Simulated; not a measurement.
# What the image correction does: H_i in BP

An H interstitial, placed behind a P atom, on its antibonding side (H_i) in BP (F4̄3m), in a supercell of 54 atoms. The energies are r²SCAN results of an electronic-structure code. The same total energies are turned into formation energies twice: with the image charges screened by the host's static dielectric constant, and with no image correction.

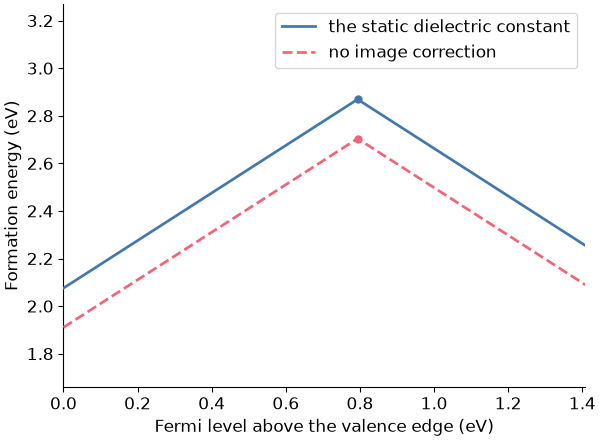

| charge state | static dielectric constant (eV) | no image correction (eV) | difference (eV) |
| --- | --- | --- | --- |
| +1 | 2.08 | 1.91 | −0.17 |
| 0 | 2.97 | 2.97 | 0.00 |
| −1 | 3.66 | 3.50 | −0.17 |

A very large dielectric constant was given, which removes the image correction; the state −1 shifts down by 0.17 eV, while the neutral one stays. ε(+1/−1) moves from 0.79 to 0.79 eV above the valence edge. Energies are for the Fermi level at the valence edge, with pure elements as references.

Unless a measurement is named, the values are calculated.

Wall times in the study that this comes from, which may hold more runs than are used here, all on 4 threads of Arm Neoverse V1, shared host:

| run | level | formula | atoms | charge | k-mesh | cutoff | runs | wall time |
| --- | --- | --- | --- | --- | --- | --- | --- | --- |
| relaxation of atoms | r2SCAN | B27P27H | 55 | -1 | 2×2×2 | 500 eV | 1 | 2.6 min |
| relaxation of atoms | r2SCAN, spin-polarised | B27P27H | 55 | 0 | 2×2×2 | 500 eV | 1 | 7.1 min |
| relaxation of atoms | r2SCAN | B27P27H | 55 | +1 | 2×2×2 | 500 eV | 1 | 4.8 min |
| relaxation of atoms | r2SCAN | BP | 2 | 0 | 6×6×6 | 500 eV | 1 | 1.2 s |
| SCF, from a saved state | r2SCAN | B27P27H | 55 | -1 | 2×2×2 | 500 eV | 1 | 28 s |
| SCF, from a saved state | r2SCAN, spin-polarised | B27P27H | 55 | 0 | 2×2×2 | 500 eV | 2 | 1.9 min each |
| SCF and fields at the nuclei, from a saved state | r2SCAN, spin-polarised | B27P27H | 55 | 0 | 2×2×2 | 500 eV | 1 | 57 s |
| SCF, from a saved state | r2SCAN | B27P27H | 55 | +1 | 2×2×2 | 500 eV | 1 | 28 s |
| SCF and bands | r2SCAN | BP | 2 | 0 | 6×6×6 | 500 eV | 1 | 2 s |
| place-levels (post-processing) | r2SCAN | B27P27H | 55 | 0 | – | – | 1 | 0.33 s |
| place-levels (post-processing) (altered settings) | r2SCAN | B27P27H | 55 | 0 | – | – | 1 | 0.33 s |

Each time is that of one step. Some steps read the files of earlier runs, which need not all be listed here.
